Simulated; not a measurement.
# From PBEsol to G0W0: WSe2 (layers cut from the bulk crystal), part 2 of 3

Aim: the quasiparticle gap of WSe2 (layers cut from the bulk crystal), starting from PBEsol.

PBEsol, then G0W0 on it, plane waves, PAW. Known limits of the many-body steps: finite bands, screening cutoff and k mesh; no spin-orbit coupling in G0W0; screening cutoff under 40 eV in some runs.

So far. Step 2 (Relaxing the structure): The program's warnings for this run: band table not solved further.

**3. The PBEsol band structure**

Levels along a band path and on the mesh show where this functional puts the band edges.

This step: DFT, PBEsol, plane waves, PAW; PAW set soft_1.

The cell differs from the one that the last finished run ended in (c 59.800 → 54.800 Å).

input.yaml reads:

```yaml
crystal:
  lattice:
    - [3.2337893724, 0.0, 0.0]
    - [-1.6168946862, 2.800543747, 0.0]
    - [0.0, 0.0, 54.8]
  atoms:
    - { symbol: Se, position: [0.3333333333, 0.6666666667, 0.3559884775] }
    - { symbol: W, position: [0.6666666667, 0.3333333333, 0.3866714842] }
    - { symbol: Se, position: [0.3333333333, 0.6666666667, 0.4173668767] }
    - { symbol: Se, position: [0.6666666667, 0.3333333333, 0.4693430122] }
    - { symbol: W, position: [0.3333333333, 0.6666666667, 0.5] }
    - { symbol: Se, position: [0.6666666667, 0.3333333333, 0.5306569878] }
    - { symbol: Se, position: [0.3333333333, 0.6666666667, 0.5826331233] }
    - { symbol: W, position: [0.6666666667, 0.3333333333, 0.6133285158] }
    - { symbol: Se, position: [0.3333333333, 0.6666666667, 0.6440115225] }
  periodic: [true, true, false]
kpoints:
  mp_grid: { grid: [6, 6, 1] }
  band_path:
    path:
      - [0, 0, 0]
      - [0.5, 0, 0]
      - [0.3333333333333, 0.3333333333333, 0]
      - [0, 0, 0]
    npoints: 10
hamiltonian:
  xc: pbesol
  pseudopotentials: { kind: paw, paw: { folder: soft_1 }, xc_functional: pbe }
scf:
  occupations: { method: fermi_dirac, width: 0.02 }
  n_extra_bands: 7
output:
  eigenvalues: true
  forces: true
  stress: true
  write_density: true
  write_potential: true
  elf: true
  volumetric_format: npy
```

The run is started by

```bash
$ dft run input.yaml --threads 2 --pin off --max-ram 92160MiB --backend cuda --events-out ev --progress --plain --runs-dir out --devices 1 --max-vram 13GiB
```

Numbers of over 12 decimals in the logs are rounded to 6 here.

Output:

```text
[...]
GPUs: using 1 of 1 available (devices: 1).
[...]
GPU FFT provider: cuFFT
GPU libraries: cuBLAS 13.8.2, cuFFT 12.4.0, cuSOLVER 12.3.4
Crystal: 9 atoms, lattice volume = 496.289 Å³
Basis set: ecut = 420 eV, 9891 PW (Γ), exchange–correlation on 48×48×750 points (8 copies of the dense FFT grid, shifted against one another)
Bands: 76, of which v1, the nominal top of the filled ones, is band 69 counted from 1 (68 counted from 0)
Symmetry: 12 space group operations
[...]
k-points: 7 of 36 (time reversal used)
[...]
GPU buffer pool allocated for 216000 grid points (all kernels)
[...]
SCF iter  12: F=-63323.241769 eV  HF=-63323.241769 eV  |F-HF|=2.01e-8  |Δ(HF+E_count)|=   1.46e-7  Δρ=8.61e-7  dr2=7.42e-9  ethr=7.25e-11  ⟨swp⟩=24.9  Hψ=5593  notcnv=0
SCF 1 converged in 12 iterations: F = -63323.241769 eV  dr2 = 7.42e-9
[...]
NSCF: frozen V_eff on 31 k-points
WARN: The output density's exchange-correlation potential varies sharply where the density is thin. Do not read a vacuum level from v_tot or v_xc, or from such a field of the output density. On a cell that repeats whose density bears no net charge and no dipole along the vacuum's axis use v_es (v_loc + v_h of the components); under efield.dipole_correction with no amplitude use v_es + v_field, which holds any externa [...]
SCF converged after 12 iterations
Free energy (F): -63323.241769 eV
[...]
Internal energy: -63323.241769 eV  (E = F + TS)
E sigma→0 (E₀):  -63323.241769 eV
Fermi energy:    -4.316230 eV
[...]
--- Forces (eV/Å), atoms counted from 1 ---
  atom   1  Se     0.00000000     0.00000000    -0.09204145
  atom   2  W     -0.00000000    -0.00000000    -0.10076462
  atom   3  Se     0.00000000     0.00000000    -0.04236230
  atom   4  Se    -0.00000000    -0.00000000     0.01199735
  atom   5  W      0.00000000     0.00000000     0.00000000
  atom   6  Se    -0.00000000    -0.00000000    -0.01199735
  atom   7  Se     0.00000000     0.00000000     0.04236230
  atom   8  W     -0.00000000    -0.00000000     0.10076462
  atom   9  Se     0.00000000     0.00000000     0.09204145
  max |Σ_I F_I| component: 1.13e-16 eV/Å
--- 2D stress c σ (N/m, compression-positive) ---
        6.704852       0.000000       0.000000
        0.000000       6.704852       0.000000
        0.000000       0.000000       0.000000
  P = ½ c Tr σ = 6.7049 N/m
--- Band table (eV; the first three rows and the last of 7) ---
  k-point 0: bands = [... 65 lower, -6.1802, -5.9126, -5.0300, -4.7628, -2.0415, -2.0415, -2.0332, -2.0332, ... 3 higher]
  k-point 1: bands = [... 65 lower, -6.1422, -5.9188, -5.5565, -5.5207, -3.0430, -2.8601, -2.6115, -2.4733, ... 3 higher]
  k-point 2: bands = [... 65 lower, -6.3176, -6.3040, -6.1816, -6.1020, -3.1820, -2.9121, -2.7696, -2.6581, ... 3 higher]
  k-point 6: bands = [... 65 lower, -7.4011, -5.2962, -5.1468, -4.9963, -3.2803, -3.2650, -3.2646, -3.0274, ... 3 higher]
```

Elapsed: 16 s, on 1 × NVIDIA H100 80GB HBM3 (shared by 6 runs) with 2 threads of AMD EPYC 7R13 (Zen 3), shared host; peak memory 1.2 GiB.

Numbers from this step:

```yaml
filled_bands: 69
gap: 0.9289 eV
valence_top_at: Γ
conduction_bottom_at: k = (0.167, 0.167, 0.000)
least_direct_gap: 1.716 eV
cell_height: 54.80 Å
thickness_between_outer_atoms: 15.78 Å
ionisation_potential_top_face: 4.763 eV
electron_affinity_top_face: 3.834 eV
```

Over mesh and path the gap is 0.929 eV, from k = Γ to k = (0.167, 0.167, 0.000). The least direct gap found is 1.716 eV, at k = (0.333, 0.333, 0.000). The program's warnings for this run: xc potential rough in thin density.

The electronic bands at the labelled points (eV, zero at the top of the highest nominally filled band):

| point | band 66 | band 67 | band 68 | band 69 | band 70 | band 71 | band 72 | band 73 |
| --- | --- | --- | --- | --- | --- | --- | --- | --- |
| Γ | -1.42 | -1.15 | -0.27 | 0.00 | 2.72 | 2.72 | 2.73 | 2.73 |
| M | -1.38 | -1.31 | -1.13 | -0.99 | 2.31 | 2.34 | 2.35 | 2.36 |
| K | -2.64 | -0.53 | -0.38 | -0.23 | 1.48 | 1.50 | 1.50 | 1.74 |
| Γ | -1.42 | -1.15 | -0.27 | 0.00 | 2.72 | 2.72 | 2.73 | 2.73 |

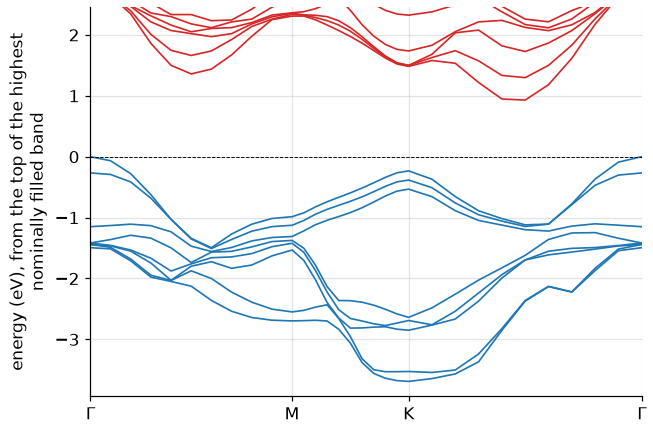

Electronic bands along the path; lines of filled and empty bands in two colours.

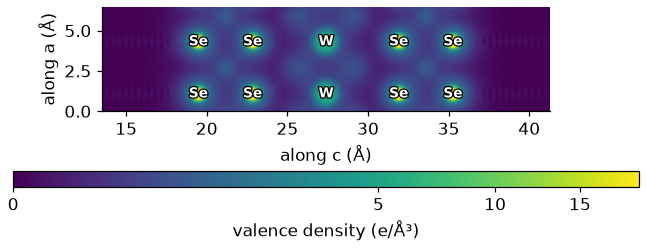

Valence density in the ca plane at fractional y = 0.667, with atoms of Se and W within 0.2 Å of it. It is the smooth field of the valence electrons, not physical close to the nuclei. The colour scale is stretched toward low values. The far vacuum is left out of the map.

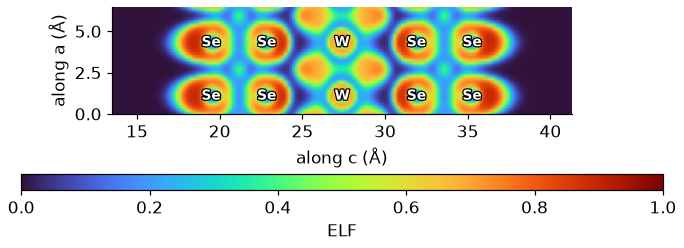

ELF in the ca plane at fractional y = 0.667, with atoms of Se and W within 0.2 Å of it. It is the smooth field of the valence electrons, not physical close to the nuclei. The far vacuum is left out of the map.

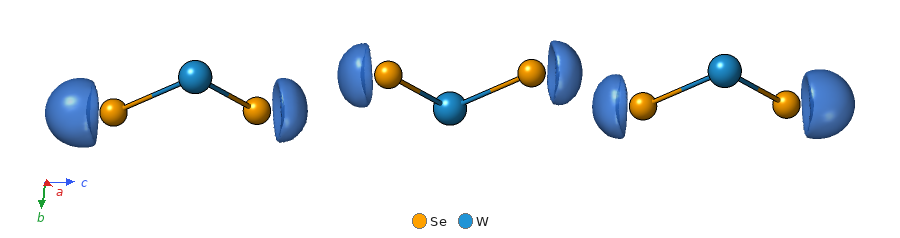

Surface of ELF = 0.81.

**4. One-shot GW**

G0W0 replaces the xc potential by a self-energy built once from the orbitals of the start. Levels are corrected in the window of bands that the input names, at points of the mesh.

This step: G0W0 on PBEsol, plane waves, PAW; PAW set soft_1.

input.yaml, the sections that differ from step 3:

```yaml
kpoints:
  mp_grid: { grid: [6, 6, 1] }
scf:
  occupations: { method: fixed }
  convergence: { dr2_threshold: 1.0e-10 }
gw:
  n_empty_bands: 660
  ecut_chi: 70.0
  qp_bands: [v3, c3]
  qp_kpoints: band_edges
  screening: { model: contour_deformation }
# crystal, hamiltonian: as in step 3
# output: removed
```

Output:

```text
GPUs: using 1 of 1 available (devices: 1).
[...]
GPU FFT provider: cuFFT
GPU libraries: cuBLAS 13.8.2, cuFFT 12.4.0, cuSOLVER 12.3.4
Crystal: 9 atoms, lattice volume = 496.289 Å³
Basis set: ecut = 420 eV, 9891 PW (Γ)
Bands: 83, of which v1, the nominal top of the filled ones, is band 69 counted from 1 (68 counted from 0)
Symmetry: 12 space group operations
[...]
k-points: 7 of 36 (time reversal used)
[...]
GPU buffer pool allocated for 216000 grid points (all kernels)
[...]
SCF iter  15: F=-63323.241772 eV  HF=-63323.241772 eV  |F-HF|=1.86e-9  |Δ(HF+E_count)|=  9.46e-10  Δρ=4.57e-8  dr2=1.93e-11  ethr=1.00e-12  ⟨swp⟩=20.7  Hψ=3408  notcnv=0
SCF 1 converged in 15 iterations: F = -63323.241772 eV  dr2 = 1.93e-11
[...]
the band table was solved once the SCF had ended and its energy, with any forces and stress, was formed, with the checks that follow a solve (2994 applications of the Hamiltonian). They found nothing against the state; the energy, forces and stress were not computed again (output.eigenvalues in the input reference)
[...]
G₀W₀ screening: q 1/7
[... further progress lines ...]
SCF converged after 15 iterations
Free energy (F): -63323.241772 eV
[...]
Internal energy: -63323.241772 eV  (E = F + TS)
E sigma→0 (E₀):  -63323.241772 eV
Fermi energy:    -4.762522 eV
[...]
--- Band table (eV; the first three rows and the last of 7) ---
  k-point 0: bands = [... 65 lower, -6.1800, -5.9123, -5.0297, -4.7625, -2.0413, -2.0413, -2.0330, -2.0330, ... 10 higher]
  k-point 1: bands = [... 65 lower, -6.1420, -5.9186, -5.5562, -5.5204, -3.0428, -2.8599, -2.6113, -2.4731, ... 10 higher]
  k-point 2: bands = [... 65 lower, -6.3174, -6.3038, -6.1814, -6.1018, -3.1818, -2.9119, -2.7694, -2.6579, ... 10 higher]
  k-point 6: bands = [... 65 lower, -7.4009, -5.2960, -5.1466, -4.9961, -3.2800, -3.2648, -3.2643, -3.0272, ... 10 higher]
  ° read free of the cell's end (the report's vacuum.weakly_bound_levels)
--- G₀W₀: contour deformation, 7 samples at zero and on the imaginary axis and 1 off it, 36 q-points, 660 empty bands' worth ---
  eigenvalues of the whole cell's RPA ε∞ on this k-mesh (on a slab, of 1 + 4πα/V) = 1.3016, 6.1744, 6.1744; static W/v taken at q = 0 is 0.271457
  gw.qp_kpoints: band_edges: 5 of 7 stored k-points solved, in 1 pass; an edge of the gap read off the rows below is read off those points alone
    valence top: of the k-points left out ik 3 came nearest to being solved in a further pass, in band 69 (counted from 1, as in the quasiparticle table): it holds the edge there only if its correction is more favourable than any solved in that band by at least 0.986 eV; those differ by 0.089 eV
    conduction bottom: of the k-points left out ik 2 came nearest to being solved in a further pass, in band 70 (counted from 1, as in the quasiparticle table): it holds the edge there only if its correction is more favourable than any solved in that band by at least 0.652 eV; those differ by 0.155 eV
    ik  band        ε_KS         Σx   Σc(E_QP)       V_xc       Z   E_QP_lin       E_QP  E_QP is
     0    67     -5.9123   -18.1708     1.1765   -16.9605  0.7423    -5.9463    -5.9462  root
     0    68     -5.0297   -18.8935     0.9520   -17.9684  0.7575    -5.0029    -5.0029  root
     0    69     -4.7625   -19.3433     0.6234   -18.8364  0.7559    -4.6462    -4.6459  root
     0    70     -2.0413   -13.9714    -3.8391   -18.3901  0.7526    -1.4538    -1.4617  root
     0    71     -2.0413   -13.9714    -3.8391   -18.3901  0.7526    -1.4538    -1.4617  root
     0    72     -2.0330   -13.9618    -3.7775   -18.2983  0.7479    -1.4657    -1.4739  root
     1    67     -5.9186   -18.6767     1.2233   -17.4448  0.7422    -5.9272    -5.9272  root
     1    68     -5.5562   -18.9346     1.1631   -17.7899  0.7523    -5.5379    -5.5379  root
     1    69     -5.5204   -19.0839     0.9868   -18.1606  0.7509    -5.4569    -5.4568  root
     1    70     -3.0428   -13.4346    -3.5968   -17.5256  0.7564    -2.5433    -2.5486  root
     1    71     -2.8599   -13.3152    -3.6468   -17.4761  0.7522    -2.3399    -2.3458  root
     1    72     -2.6113   -13.6889    -3.7867   -18.0303  0.7519    -2.0492    -2.0565  root
     4    67     -5.9617   -19.4304     1.3006   -18.1698  0.7420    -5.9217    -5.9217  root
     4    68     -5.9087   -19.4818     1.2963   -18.2108  0.7404    -5.8834    -5.8833  root
     4    69     -5.8823   -19.5176     1.3027   -18.2475  0.7437    -5.8498    -5.8497  root
     4    70     -3.8336   -13.3981    -3.3413   -17.1883  0.7619    -3.3814    -3.3848  root
     4    71     -3.4651   -13.5056    -3.5014   -17.5127  0.7567    -2.9544    -2.9594  root
     4    72     -3.0360   -13.7613    -3.7205   -18.0235  0.7523    -2.4879    -2.4943  root
     5    67     -5.7673   -18.1835     1.1113   -17.0548  0.7495    -5.7847    -5.7847  root
     5    68     -5.6326   -18.4515     1.0637   -17.3823  0.7469    -5.6381    -5.6381  root
     5    69     -5.5351   -18.6644     1.0182   -17.6740  0.7500    -5.5073    -5.5073  root
     5    70     -3.1722   -14.4397    -3.7299   -18.6952  0.7519    -2.6408    -2.6466  root
     5    71     -2.9027   -14.4107    -3.8134   -18.7677  0.7470    -2.3525    -2.3592  root
     5    72     -2.5525   -15.0601    -3.9651   -19.5962  0.7394    -1.9727    -1.9816  root
     6    67     -5.2960   -18.0890     0.6745   -17.4419  0.7507    -5.2686    -5.2686  root
     6    68     -5.1466   -18.3248     0.5974   -17.7692  0.7482    -5.1048    -5.1048  root
     6    69     -4.9961   -18.6353     0.5214   -18.2112  0.7507    -4.8988    -4.8987  root
     6    70     -3.2800   -15.6189    -3.7576   -19.9808  0.7488    -2.6684    -2.6757  root
     6    71     -3.2648   -15.6124    -3.7562   -19.9900  0.7435    -2.6352    -2.6435  root
     6    72     -3.2643   -15.6054    -3.7565   -19.9833  0.7436    -2.6347    -2.6431  root
```

Run time: 98 s. Hardware: 1 × NVIDIA H100 80GB HBM3 (shared by 6 runs) with 2 threads; peak memory 2.7 GiB; 2.4 min of CPU time.

This step gave:

```yaml
bands_summed: 729
plane_waves_in_the_screening_matrix: 639
q_points_in_the_mesh: 36
g0w0_gap_over_the_corrected_points: 1.261 eV
k_of_the_valence_top: 0, 0, 0
k_of_the_conduction_bottom: 0.1667, 0.1667, 0
starting_gap_on_the_mesh: 0.9289 eV
z_at_the_valence_top: 0.7559
z_at_the_conduction_bottom: 0.7619
least_direct_g0w0_gap_over_the_corrected_points: 2.223 eV
```

Over 5 of 7 irreducible mesh points the G0W0 gap is 1.261 eV, from k = Γ to k = (0.167, 0.167, 0.000). The PBEsol gap of this run on the mesh is 0.929 eV. The two states that bound the G0W0 gap lie that far apart at the start, so the correction of the gap is 1.261 − 0.929 = +0.332 eV.

Labels follow the order of the start: v1 is the top filled band, c1 the lowest empty one; levels that stay degenerate share a row, the window can cut a multiplet, doubted levels are not marked in this list, bands outside the window were not corrected, and the list may be a part of the corrected levels. The levels before and after the correction (eV, zero at the valence-band top of each column):

|  | conduction bottom | valence top |
| --- | --- | --- |
| Kohn-Sham | 0.93 | 0.00 |
| G0W0 | 1.26 | 0.00 |

```
                        level  occupation  energy (eV)
Kohn-Sham                Γ v3           2       -1.150
Kohn-Sham                Γ v2           2       -0.267
Kohn-Sham                Γ v1           2        0.000
Kohn-Sham             Γ c1-c2           0        2.721
Kohn-Sham                Γ c3           0        2.730
Kohn-Sham  (0.167 0.167 0) v3           2       -1.199
Kohn-Sham  (0.167 0.167 0) v2           2       -1.146
Kohn-Sham  (0.167 0.167 0) v1           2       -1.120
Kohn-Sham  (0.167 0.167 0) c1           0        0.929
Kohn-Sham  (0.167 0.167 0) c2           0        1.297
Kohn-Sham  (0.167 0.167 0) c3           0        1.726
     G0W0                Γ v3           2       -1.300
     G0W0                Γ v2           2       -0.357
     G0W0                Γ v1           2        0.000
     G0W0             Γ c1-c2           0        3.184
     G0W0                Γ c3           0        3.172
     G0W0  (0.167 0.167 0) v3           2       -1.276
     G0W0  (0.167 0.167 0) v2           2       -1.237
     G0W0  (0.167 0.167 0) v1           2       -1.204
     G0W0  (0.167 0.167 0) c1           0        1.261
     G0W0  (0.167 0.167 0) c2           0        1.687
     G0W0  (0.167 0.167 0) c3           0        2.152
```

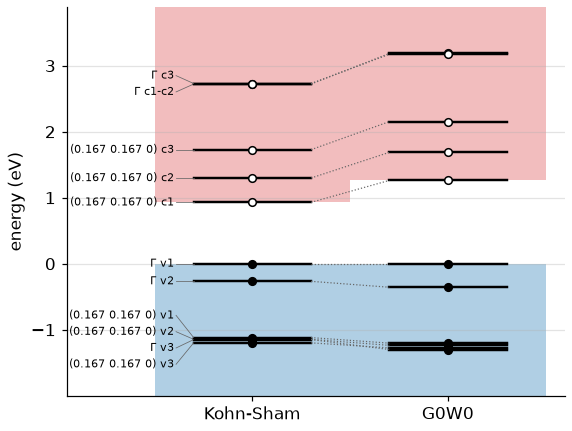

Levels before and after the correction. Shaded: valence and conduction bands. Filled marks are occupied levels, open marks empty ones.

The parts of the quasiparticle energy for the two states that bound the G0W0 gap, in eV on the run's own scale (QP = start + Σx + Σc − Vxc, with Σc at the quasiparticle energy):

| edge | k | band | start | Σx | Σc | Vxc | Z | QP |
| --- | --- | --- | --- | --- | --- | --- | --- | --- |
| valence top | Γ | 69 | −4.763 | −19.343 | 0.623 | −18.836 | 0.756 | −4.646 |
| conduction bottom | (0.167, 0.167, 0.000) | 70 | −3.834 | −13.398 | −3.341 | −17.188 | 0.762 | −3.385 |

(Part 2 of 3 ends here.)

[Paths, hosts, dates, memory and timing lines, banners, echoed tables and standing remarks are left out of the program output.]

[Logs are printed without paths, hosts, clocks, repeated set-up lines and the standing remarks that a program may print on its own settings, such as how far it seeks lower states.]

[Runs of the session that timed out or met a known fault of the program may be left out.]

[Cells called generated may have been cut or substituted from an entry of the Crystallography Open Database or the Materials Project.]

[Hosts, paths, dates, database ids (printed as entryN), source tags and the programs' standing remarks are cut or masked in the printed files.]
